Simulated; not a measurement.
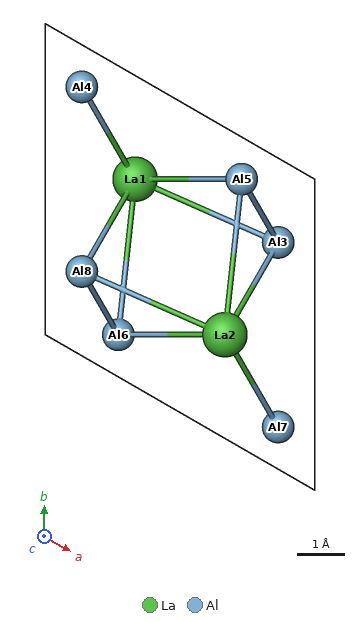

The structure as given in the input (ball-and-stick view of the cell of the calculation, along the c axis; atoms are numbered from 1 in the order of the input). Near neighbours in the crystal (not all of them lie inside the picture): La has 12 Al at 3.26 to 3.37 Å; Al has 6 Al at 2.72 to 2.79 Å and 4 La at 3.26 to 3.37 Å.

# Run report: LaAl$_{3}$, single-point calculation

System: LaAl$_{3}$ (P6₃/mmc, 8 atoms in the cell).
Method: DFT PBE, scalar-relativistic, plane waves, PAW, no spin polarisation.

The structure derives from a Materials Project entry. Figures and captions count atoms from 1; the log counts them from 0 in places.

Input:
```yaml
crystal:
  lattice:
    - [6.6945764149, 0.0, 0.0]
    - [-3.3472882075, 5.7976732429, 0.0]
    - [0.0, 0.0, 4.62247581]
  atoms:
    - { symbol: La, position: [0.33333333, 0.66666667, 0.25] }
    - { symbol: La, position: [0.66666667, 0.33333333, 0.75] }
    - { symbol: Al, position: [0.86446341, 0.72892682, 0.25] }
    - { symbol: Al, position: [0.13553659, 0.86446341, 0.75] }
    - { symbol: Al, position: [0.72892682, 0.86446341, 0.75] }
    - { symbol: Al, position: [0.27107318, 0.13553659, 0.25] }
    - { symbol: Al, position: [0.86446341, 0.13553659, 0.25] }
    - { symbol: Al, position: [0.13553659, 0.27107318, 0.75] }
basis:
  ecutwfc: 420
  fft_grid_basis: typed
kpoints:
  mp_grid: { grid: [6, 6, 8] }
hamiltonian:
  xc: pbe
scf:
  occupations: { method: gaussian, width: 0.05 }
  n_extra_bands: 8
output:
  forces: true
  stress: false
  eigenvalues: true
  bader: false
  write_density: false
  volumetric_format: npy
  band_densities:
    - { e_range: [-0.25, 0.25] }
    - { e_range: [-1.2, 0.0] }
    - { e_range: [0.0, 1.2] }
    - { e_range: [-9.18, -6.1] }
    - { e_range: [-6.1, -3.05] }
    - { e_range: [-16.25, -15.9] }
  dos:
    e_range: [-30, 8]
    de: 0.02
    method: { smearing: { sigma: 0.03, scheme: gaussian } }
    projected: { site_lists: { Al: [Al], La: [La] } }
checkpoint:
  read: start.run
  write: ck
  compress: false
  write_wavefunctions: false
  write_every: 100000
```

Launch command:
```bash
dft run input.yaml --threads 2 --pin off --max-ram 4096MiB --backend cpu --events-out ev --progress --plain --runs-dir out
```

What the program printed:
```
La: projections on atomic orbitals take those of the free atom [Kr 4d10] 4f0 5s2 5p6 5d1 6s2, of charge +0.00 (hamiltonian.pseudopotentials.projection_atoms); the dataset's partial waves leave at most 1.9e-5 of an orbital's norm unspanned inside its sphere
scf.n_extra_bands = 8 over 20 filled bands (N_el = 40.0): the run solves 28 bands
Engine: dft, aarch64-unknown-linux-gnu
Pseudopotentials: kind: paw
Pseudopotential: La, paw, valence charge 11, recommended cutoff 420 eV (normal), La.paw
Pseudopotential: Al, paw, valence charge 3, recommended cutoff 420 eV (normal), Al.paw
Functional definition: PBE
  parameter kappa = 0.804
  parameter beta = 0.06672455060314922
  exchange = pbe_x(kappa = kappa, mu = beta*pi^2/3)
  correlation = pbe_c(beta = beta)
Crystal: 8 atoms, lattice volume = 179.412 Å³
Basis set: ecut = 420 eV, 3543 PW (Γ), exchange–correlation on 90×90×64 points (8 copies of the dense FFT grid, shifted against one another)
Bands: 28, of which v1, the nominal top of the filled ones, is band 20 counted from 1 (19 counted from 0)
Symmetry: 24 space group operations
Space group: P63/mmc (ITA 194), of the structure as read, at distance tolerance 5.6e-5 Å
k-points: 35 of 288
Non-local potential: La, projectors of the file, l = 0: 3, l = 1: 2, l = 2: 2, l = 3: 3
Non-local potential: Al, projectors of the file, l = 0: 2, l = 1: 2, l = 2: 1
PAW form: soft (Blöchl's): semilocal exchange-correlation on the pseudo side does not see the compensation charge
PAW one-centre angular grid: La, 590 points (default); XC on 64 Gauss nodes
PAW one-centre angular grid: Al, 110 points (default); XC on 64 Gauss nodes
Initial density: read from a saved state, or passed on in memory by an earlier SCF of this step, an earlier step, the calling program or the single point that the run made first
Stability of the state it starts from, as read at its close in the unpolarized treatment: not read negative (Ritz values of 1 − χ₀K, real part plus size of imaginary part, from 1.0 to 1.4, by its mixing steps under the symmetry group of the SCF that read it)
Initial wavefunctions: pseudopotential atomic-orbital guess
Functional: x = pbe(κ = 0.804, μ = 0.2195149727645171), c = pbe(β = 0.06672455060314922)
iter 1 solved again at ethr=1.51e-6 eV; its pass at ethr=3.10e-3 eV (dr2=6.03e-4 eV) is discarded
SCF iter   1: F=—  HF=-15728.777641 eV  |F-HF|=—  |Δ(HF+E_count)|=         —  Δρ=4.20e-6  dr2=1.03e-7  ethr=1.51e-6  ⟨swp⟩=3.1  Hψ=7792  notcnv=0
eigensolver tolerance schedule: the retry pair's looser diagonalisation over-reported the residual by 5872.60 of it (diagonalisation noise at an unbounded share of the residual, at the tolerance the schedule requests for it); recorded, not acted on — ethr = c·dr2/N_el stays at c = 1.0e-1
preconditioner: auto → Kerker (q_TF=auto, 2.125 Å⁻¹)  [metal: Δε(μ)=0.005 eV  Ē_g=9.034 eV  σ=0.050 eV  W_gap=0.06  n_scr=26 (ndim 8)  ℏωp=16.6 eV  f_vac=0.000  D(μ)=5.13/eV (n_scr^D=32)]
SCF iter   2: F=—  HF=-15728.777642 eV  |F-HF|=—  |Δ(HF+E_count)|=   4.91e-7  Δρ=2.38e-6  dr2=1.83e-8  ethr=2.50e-10  ⟨swp⟩=8.3  Hψ=5978  notcnv=0
SCF iter   3: F=-15728.777642 eV  HF=-15728.777642 eV  |F-HF|=1.47e-9  |Δ(HF+E_count)|=   1.10e-9  Δρ=7.25e-7  dr2=2.37e-9  ethr=4.57e-11  ⟨swp⟩=2.0  Hψ=2979  notcnv=0
SCF 1 converged in 3 iterations: F = -15728.777642 eV  dr2 = 2.37e-9
  greatest PAW one-centre occupation: 0.971 electrons in one spin orbital (limit 2), on the La atom at site 1 (counted from 0), in its partial waves of l = 0
NSCF: frozen V_eff on 1 k-points
SCF converged after 3 iterations
Free energy (F): -15728.777642 eV
Harris-Foulkes:  -15728.777642 eV  (|F-HF|=1.47e-9)
Internal energy: -15728.771225 eV  (E = F + TS)
E sigma→0 (E₀):  -15728.774434 eV
Entropy (-TS):   -0.006416 eV (-0.802 meV/atom)
Fermi energy:    8.339833 eV
--- Per-component energies (eV) ---
  E_band       = -63.390139
  E_kinetic    = 516.899997
  E_local      = -786.365274  (includes V_loc(G=0)·N_el)
  E_nonlocal   = 253.052174
  E_hartree    = 284.111463
  E_xc         = -515.475382
  E_vxc        = -466.667956  (∫ρ·V_xc dr)
  E_paw        = -13636.576229  (= ΣΔE_a)
  E_vpaw       = -148.531583  (= ΣTr[D̂ρ^β])
  E_aug_tail   = -0.000013  (compensation charges beyond the density's cutoff)
  E_ewald      = -1844.417961
  E_smearing   = -0.006416  (= −TS)
  E_closure    = 0.000000  (closes the sum)
  Σ components = -15728.777642   (vs F -15728.777642, Δ=0.00e0)
--- Forces (eV/Å), atoms counted from 1 ---
  atom   1  La     0.00000000     0.00000000     0.00000000
  atom   2  La    -0.00000000    -0.00000000     0.00000000
  atom   3  Al     0.00000000    -0.26980997     0.00000000
  atom   4  Al     0.23366229    -0.13490499     0.00000000
  atom   5  Al    -0.23366229    -0.13490499     0.00000000
  atom   6  Al     0.23366229     0.13490499     0.00000000
  atom   7  Al    -0.23366229     0.13490499     0.00000000
  atom   8  Al    -0.00000000     0.26980997     0.00000000
  max |Σ_I F_I| component: 7.40e-17 eV/Å
--- Band table (eV; the first three rows and the last of 35) ---
  k-point 0: bands = ["-23.9530", "-23.9303", "-7.8182", "-7.8182", "-7.6847", "-7.6733", "-7.6733", "-7.5854", "-0.8168", "2.8771", "2.8771", "4.9283", "5.2332", "5.7324", "6.1968", "6.1968", "7.3020", "7.9388", "7.9388", "8.7824", "8.7824", "8.9856", "8.9856", "9.6698", "9.6698", "9.7898", "9.8282", "10.4815"]
  k-point 1: bands = ["-23.9514", "-23.9304", "-7.8098", "-7.8098", "-7.7029", "-7.6758", "-7.6758", "-7.6121", "-0.6999", "2.9573", "2.9573", "4.2330", "5.0850", "6.0608", "6.0608", "6.3352", "7.3886", "7.3886", "7.9915", "8.3021", "8.3021", "9.5612", "9.5612", "9.8749", "9.9036", "10.0787", "10.0787", "10.5197"]
  k-point 2: bands = ["-23.9471", "-23.9310", "-7.7871", "-7.7871", "-7.7446", "-7.6841", "-7.6841", "-7.6770", "-0.3555", "3.0068", "3.1973", "3.1973", "5.5270", "5.5543", "5.5543", "6.9142", "6.9185", "6.9185", "7.6638", "7.6638", "9.2397", "10.0033", "10.1199", "10.1199", "10.1805", "10.4268", "10.4621", "10.4621"]
  k-point 34: bands = ["-23.9363", "-23.9363", "-7.8563", "-7.8563", "-7.7345", "-7.7345", "-7.6541", "-7.6541", "1.1646", "1.1646", "3.6665", "3.6665", "4.3206", "4.3206", "6.7321", "6.7321", "7.2150", "7.2150", "7.6839", "7.6839", "8.9798", "8.9798", "9.6964", "9.6964", "10.3445", "10.3445", "10.6591", "10.6591"]
--- Band densities, each state counted as filled ---
  window                                       electrons  max residual (eV)  cut levels
  e_range: [-0.25, 0.25]                        1.250000             1.2e-4           0
  e_range: [-1.2, 0]                            6.541667             3.0e-6           0
  e_range: [0, 1.2]                             4.020833             2.4e-4           0
  e_range: [-9.18, -6.1]                        2.937500             2.1e-6           0
  e_range: [-6.1, -3.05]                        7.236111             1.6e-6           0
  e_range: [-16.25, -15.9]                     12.000000             2.3e-6           0
```

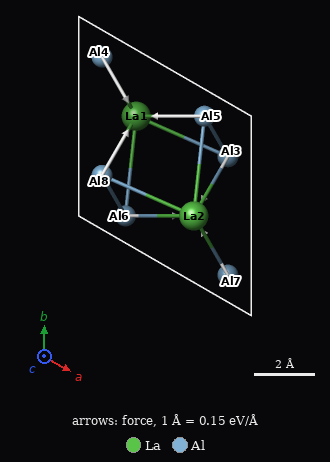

Forces on the atoms as white arrows (ball-and-stick view of the cell of the calculation, along the c axis; atoms are numbered from 1 in the order of the input). The largest act on all 6 Al atoms (0.27 eV/Å). The geometry is not a stationary point of this energy.

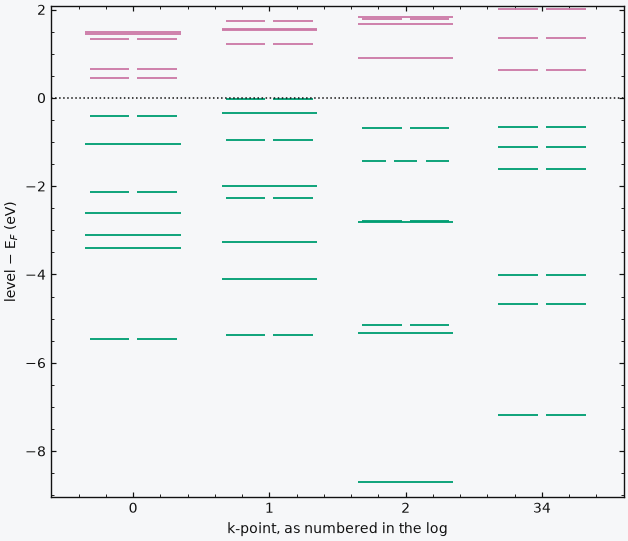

Kohn–Sham levels near the Fermi level (dotted) at the few k-points that the log prints; levels within 0.02 eV of each other stand side by side. The system is metallic on the full mesh.

Key numbers:

```csv
quantity,value
outcome,converged
space group (tolerance 0.01 Å),P6₃/mmc (194)
electrons treated,40
free energy,−15728.7776 eV
Fermi energy,8.340 eV
gap on the k-point mesh,none (metallic)
largest force (length of the vector),0.270 eV/Å
hardware,"2 threads of Arm Neoverse V1, 24 GiB of memory available, shared host"
wall time,7.3 s (CPU time 14 s)
peak memory,0.5 GiB
```
